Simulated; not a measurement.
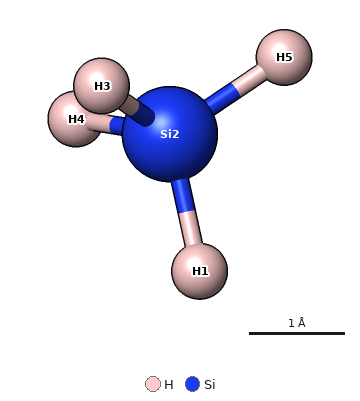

Fig. 1: The starting structure (ball-and-stick view, seen at a tilt; atoms are numbered from 1 in the order of the input). Bond lengths as drawn: H–Si 1.48 to 1.59 Å.

# Run report: SiH₄, geometry relaxation

System: SiH₄.
Method: RKS PBE0-D4/def2-TZVP.

Figures and captions count atoms from 1; the log counts them from 0 in places.

Input
```yaml
crystal:
  periodic: [false, false, false]
  atoms:
    - {symbol: H, position_ang: [-0.068946, 1.207957, -1.281414]}
    - {symbol: Si, position_ang: [-0.156542, 0.597051, 0.065048]}
    - {symbol: H, position_ang: [0.815309, 1.192917, 1.010655]}
    - {symbol: H, position_ang: [0.244093, -0.933981, -0.099676]}
    - {symbol: H, position_ang: [-1.538143, 0.621498, 0.598280]}
basis:
  gaussian: {orbitals: def2-TZVP}
hamiltonian: {xc: pbe0, dispersion: d4}
relax: {f_tol: 0.005, max_steps: 200}
```

Command:
```bash
dft run in.yaml --threads 4 --pin off --events-out ev --progress --plain --max-ram 9574MiB
```

Log
```
Functional definition: PBE0
  name "PBE0"
  cite "Adamo & Barone, J. Chem. Phys. 110, 6158 (1999) doi:10.1063/1.478522"
  cite "Perdew, Burke & Ernzerhof, Phys. Rev. Lett. 77, 3865 (1996) doi:10.1103/PhysRevLett.77.3865"
  parent pbe
  parameter a = 0.25
  parameter kappa = 0.804
  parameter beta = 0.06672455060314922
  exchange = (1 - a)*pbe_x(kappa = kappa, mu = beta*pi^2/3) + a*exact_x
  correlation = pbe_c(beta = beta)
444 factors; their error is unknown
mean field evaluation 1: about -7938.7102 eV, gradient 8.1e0 eV
mean field evaluation 2: about -7938.9114 eV, gradient 3.5e0 eV
mean field evaluation 4: about -7938.9500 eV, gradient 8.0e-2 eV
mean field evaluation 8: about -7938.9830 eV, gradient 1.4e-3 eV
mean field -7938.98304631 eV, -291.7522457160 hartree, gradient 1.7e-5 eV, S^2 0.000000; 0 other end points of the search recorded, 0 dependent functions left out
the calculation of the forces begins
reference -7938.98307326 eV, -291.7522467062 hartree; 9, 9 occupied and 52, 52 virtual orbitals, 444 factors
relax step   1: F+E_penalty+E_count = -7939.01775686 eV  Δ(F+E_penalty+E_count) = +0.000e0 eV  max|allowed force component| = 1.885e0 eV/Å  Δτ_max = 0.0000 Å  (19 SCF iters, accepted)
these checks for a lower state are left out or cut short: starts, cluster_reference, orbital_swaps, neighbouring_geometries, increment
444 factors; their error is unknown
mean field evaluation 16: about -7939.0835 eV, gradient 5.9e-5 eV
mean field -7939.08348314 eV, -291.7559367012 hartree, gradient 5.9e-5 eV, S^2 0.000000; 0 other end points of the search recorded, 0 dependent functions left out
the calculation of the forces begins
reference -7939.08350992 eV, -291.7559376856 hartree; 9, 9 occupied and 52, 52 virtual orbitals, 444 factors
relax step   2: F+E_penalty+E_count = -7939.11806948 eV  Δ(F+E_penalty+E_count) = -1.003e-1 eV  max|allowed force component| = 2.018e-1 eV/Å  Δτ_max = 0.0671 Å  (20 SCF iters, accepted)
these checks for a lower state are left out or cut short: starts, cluster_reference, orbital_swaps, neighbouring_geometries, increment
444 factors; their error is unknown
mean field -7939.08531502 eV, -291.7560040216 hartree, gradient 2.8e-5 eV, S^2 0.000000; 0 other end points of the search recorded, 0 dependent functions left out
the calculation of the forces begins
reference -7939.08534182 eV, -291.7560050067 hartree; 9, 9 occupied and 52, 52 virtual orbitals, 444 factors
relax step   3: F+E_penalty+E_count = -7939.11989601 eV  Δ(F+E_penalty+E_count) = -1.827e-3 eV  max|allowed force component| = 3.610e-2 eV/Å  Δτ_max = 0.0193 Å  (20 SCF iters, accepted)
these checks for a lower state are left out or cut short: starts, cluster_reference, orbital_swaps, neighbouring_geometries, increment
444 factors; their error is unknown
mean field -7939.08539393 eV, -291.7560069216 hartree, gradient 7.7e-5 eV, S^2 0.000000; 0 other end points of the search recorded, 0 dependent functions left out
the calculation of the forces begins
reference -7939.08542073 eV, -291.7560079066 hartree; 9, 9 occupied and 52, 52 virtual orbitals, 444 factors
relax step   4: F+E_penalty+E_count = -7939.11997535 eV  Δ(F+E_penalty+E_count) = -7.935e-5 eV  max|allowed force component| = 1.980e-4 eV/Å  Δτ_max = 0.0032 Å  (15 SCF iters, accepted)
444 factors; their error is unknown
mean field evaluation 32: about -7939.0854 eV, gradient 1.2e-1 eV
```

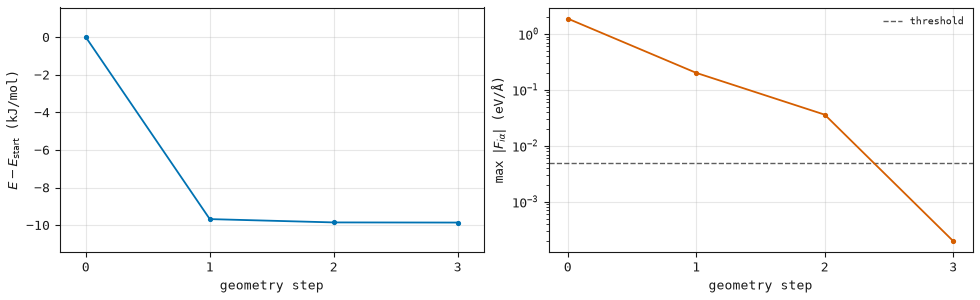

Fig. 2: Progress of the relaxation, step by step (the first geometry is step 0 here and step 1 in the log).

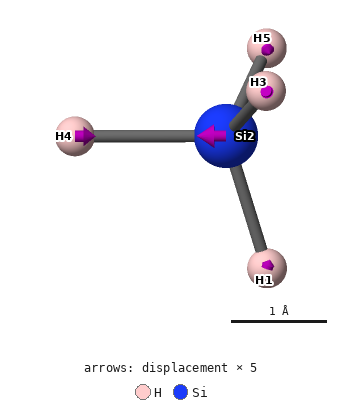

Fig. 3: The starting structure with the displacements as pink arrows, magnified 5 times (ball-and-stick view, seen at a tilt). The two geometries are laid on each other by the best rigid fit. Over 3 geometry steps the energy falls by 9.86 kJ/mol. Largest force component: 1.9 eV/Å at the start, 0.0002 eV/Å at the end. The largest move after the best rigid fit is that of Si2, 0.062 Å. Largest moves by element: Si 0.062 Å, H 0.044 Å. Among the contacts that change: Si2–H4 1.591 → 1.485 Å. Among the angles that change: H1–Si2–H4 106.7° → 109.5°, H1–Si2–H3 112.1° → 109.5°. (Atoms are counted from 1 in the order of the input.)

```
mean field -7939.08539393 eV, -291.7560069216 hartree, gradient 7.7e-5 eV, S^2 0.000000; 1 other end points of the search recorded, 0 dependent functions left out
the calculation of the forces begins
reference -7939.08542073 eV, -291.7560079066 hartree; 9, 9 occupied and 52, 52 virtual orbitals, 444 factors
Total energy: -7939.12000216 eV, -291.7572787504 hartree
Atom 0 at    -0.073043     1.211232    -1.262551 Å, force    -0.000004    -0.000010     0.000038 eV/Å
Atom 1 at    -0.140845     0.537087     0.058578 Å, force    -0.000051     0.000198     0.000017 eV/Å
Atom 2 at     0.799684     1.196335     0.999455 Å, force    -0.000026    -0.000010    -0.000023 eV/Å
Atom 3 at     0.232970    -0.891574    -0.095055 Å, force     0.000048    -0.000183    -0.000019 eV/Å
Atom 4 at    -1.522996     0.632362     0.592467 Å, force     0.000034     0.000005    -0.000013 eV/Å
Dipole moment:     0.000001    -0.000003     0.000000 e Å
```

Trajectory as extended XYZ (Å, eV, eV/Å), 4 frames, from step=1 to step=4
```
5
Properties=species:S:1:pos:R:3:forces:R:3 step=1 energy=-7939.01776
H    -0.0689    1.2080   -1.2814   -0.0437   0.1555   0.0338
Si   -0.1565    0.5971    0.0650    0.4932  -1.8849  -0.2035
H     0.8153    1.1929    1.0107   -0.0537   0.1557   0.0065
H     0.2441   -0.9340   -0.0997   -0.3694   1.4115   0.1521
H    -1.5381    0.6215    0.5983   -0.0264   0.1622   0.0112
5
Properties=species:S:1:pos:R:3:forces:R:3 step=2 energy=-7939.11807
H    -0.0754    1.2174   -1.2578    0.0108  -0.0324  -0.0164
Si   -0.1396    0.5325    0.0581    0.0260  -0.0995  -0.0109
H     0.7948    1.2025    0.9975    0.0190  -0.0323   0.0048
H     0.2370   -0.9071   -0.0967   -0.0527   0.2018   0.0216
H    -1.5210    0.6402    0.5918   -0.0030  -0.0376   0.0009
5
Properties=species:S:1:pos:R:3:forces:R:3 step=3 energy=-7939.11990
H    -0.0725    1.2100   -1.2639   -0.0028   0.0054   0.0085
Si   -0.1412    0.5383    0.0587   -0.0043   0.0166   0.0018
H     0.8010    1.1951    1.0001   -0.0078   0.0054  -0.0044
H     0.2322   -0.8885   -0.0947    0.0094  -0.0361  -0.0038
H    -1.5237    0.6306    0.5927    0.0055   0.0086  -0.0020
5
Properties=species:S:1:pos:R:3:forces:R:3 step=4 energy=-7939.11997
H    -0.0730    1.2112   -1.2626    0.0000   0.0000   0.0000
Si   -0.1408    0.5371    0.0586   -0.0001   0.0002   0.0000
H     0.7997    1.1963    0.9995    0.0000   0.0000   0.0000
H     0.2330   -0.8916   -0.0951    0.0000  -0.0002   0.0000
H    -1.5230    0.6324    0.5925    0.0000   0.0000   0.0000
```

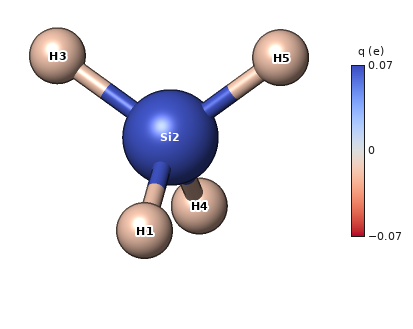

Fig. 4: Mulliken charges, as the colour of each atom (ball-and-stick view, seen at a tilt; atoms are numbered from 1 in the order of the input; Mulliken charges depend strongly on the basis). By element: H −0.02 and Si +0.07 e.

Results in brief

| quantity | value |
| --- | --- |
| outcome | converged |
| total energy | −7939.1200 eV |
| mean-field energy | −7939.0854 eV |
| dispersion energy | −0.0346 eV |
| SCF solution under orbital rotations | stable |
| largest force (length of the vector) at the end | under 0.001 eV/Å |
| dipole moment | 0.00 D |
| hardware | 4 threads of AMD EPYC, 31 GiB of memory available, shared host |
| peak memory | 0.38 GiB |

Timing: the PBE0-D4/def2-TZVP relaxation behind this (5 atoms in its input) took 0.5 s of wall time on 4 threads of AMD EPYC 9R45. The machine was shared, and the program was a development build.
